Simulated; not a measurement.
# Sc: phonon dispersion

Sc (space group P6₃/mmc, No. 194), with a = 3.319 Å and c = 5.161 Å. The plot shows phonons computed with PBE by linear response on a 3 × 3 × 2 mesh of wavevectors (a plane-wave cutoff of 420 eV and 9 × 9 × 6 k-points), at the computed lattice constants. The density of states beside it is slightly smoothed.

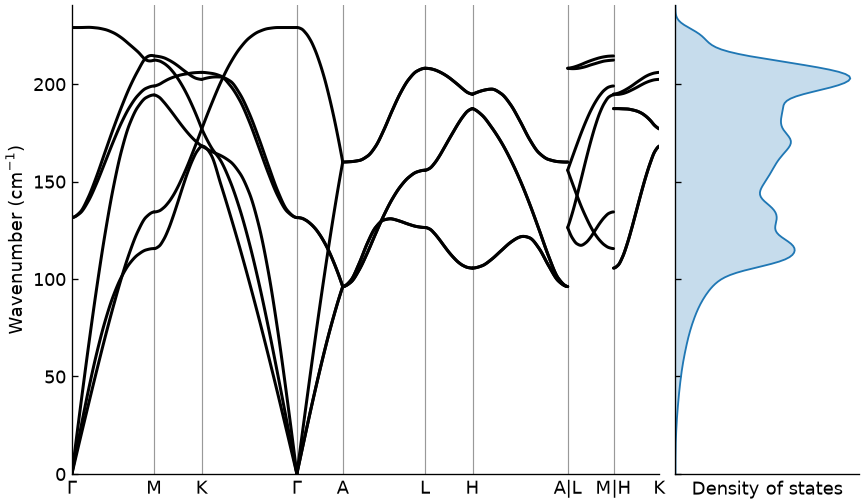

**What do the slopes of the acoustic branches at Γ tell?** Next to Γ, towards M, the slopes of the three acoustic branches are 3.1, 3.8 and 5.7 km/s; these are the speeds of sound in that direction.

**Which of the acoustic branches coincide along a line from Γ?** Along Γ–A, for example, the two lowest branches coincide: they are the transverse acoustic pair, which reaches 96.1 cm⁻¹ at A.

**What is the highest frequency on the path, in cm⁻¹ and in THz?** 229 cm⁻¹, which is 6.87 THz.

**How many atoms does the primitive cell hold, judging by the number of branches?** Two: there are 6 branches, three for each atom.

Cost of the run (DFPT phonons and electron-phonon coupling, PBE, Sc, 2 atoms, k-mesh 9×9×6, cutoff 420 eV, q-mesh 3×3×2, dense mesh 18×18×8): 2.5 min of wall time on 4 threads of Arm Neoverse V2, shared host.
